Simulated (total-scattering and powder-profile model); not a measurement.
# Fe₃Co: the same powder, randomly packed and textured

Fe₃Co in the tetragonal space group P4/mmm, with a = 4.024 Å and c = 2.828 Å (computed by DFT). The lines were simulated for Cu Kα₁ radiation, once for crystallites that point in all directions alike and once for a sample with a preferred orientation. Lines that stand closer than their width are drawn as one, and each pattern is scaled to its own strongest.

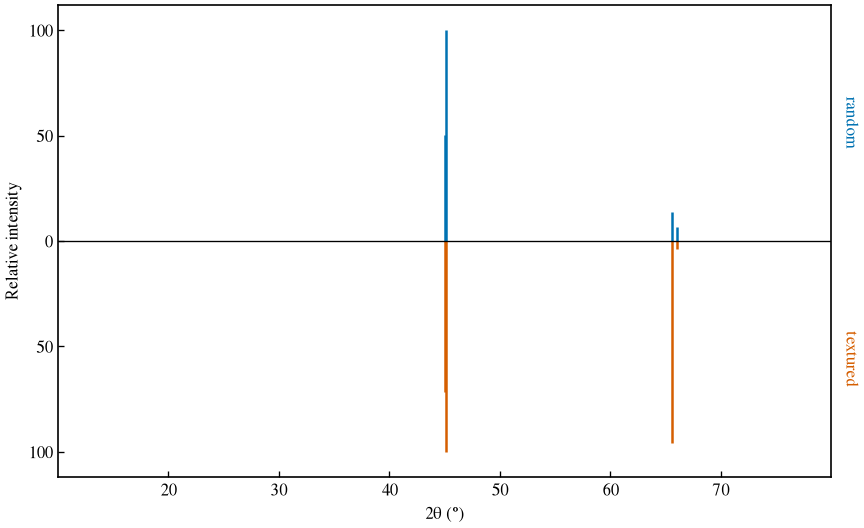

The clearest sign is the peak at 65.6°, (220): 14 % of the strongest in the random powder, 96 % in the textured one. The texture follows the March–Dollase function with parameter 0.5, under 1: crystallites lie mostly with (110) planes parallel to the sample's surface, as plates do, and reflections of planes near to them gain. Positions don't change, so such a pattern still fits the lattice but not the intensities that the structure alone would give. The run says nothing on whether this crystal structure is the stable one.
